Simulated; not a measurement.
# Relaxation around O on the P site in AlP

O on the P site in AlP, a crystal with space group F4̄3m: charge state −1, in a supercell of 54 atoms. The atoms were relaxed with r²SCAN.

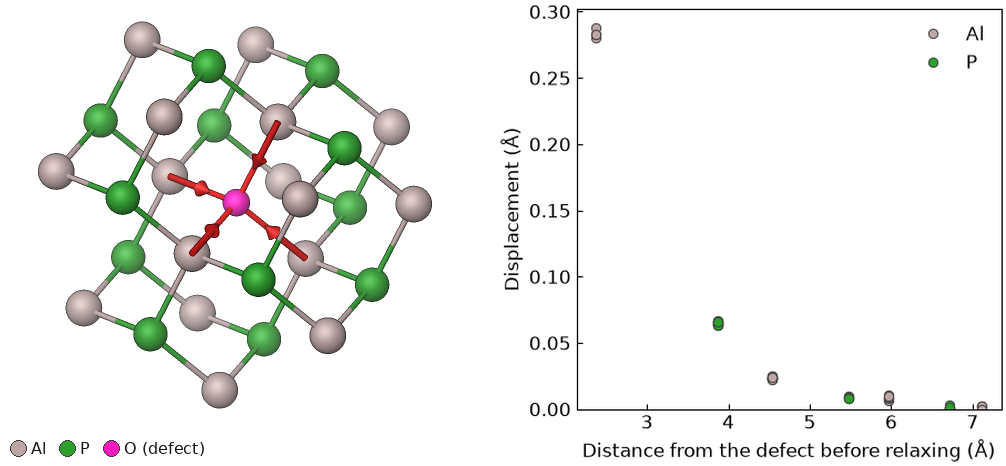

Left: the surroundings of the defect before relaxing, with arrows 5 times as long as the displacements. Right: how far each other atom moves.

The nearest neighbours of the O atom are four Al. Their distance from it shrinks from 2.37 to 2.09 Å on average. The largest displacement of another atom is 0.29 Å; beyond 5.8 Å, half the shortest distance between a defect and its periodic image, no atom moves by more than 0.02 Å.

Cost of the run (relaxation of atoms, r2SCAN, Al27P26O, 54 atoms, charge -1, k-mesh 2×2×2, cutoff 500 eV): 4.2 min of wall time on 4 threads of Arm Neoverse V1, shared host.
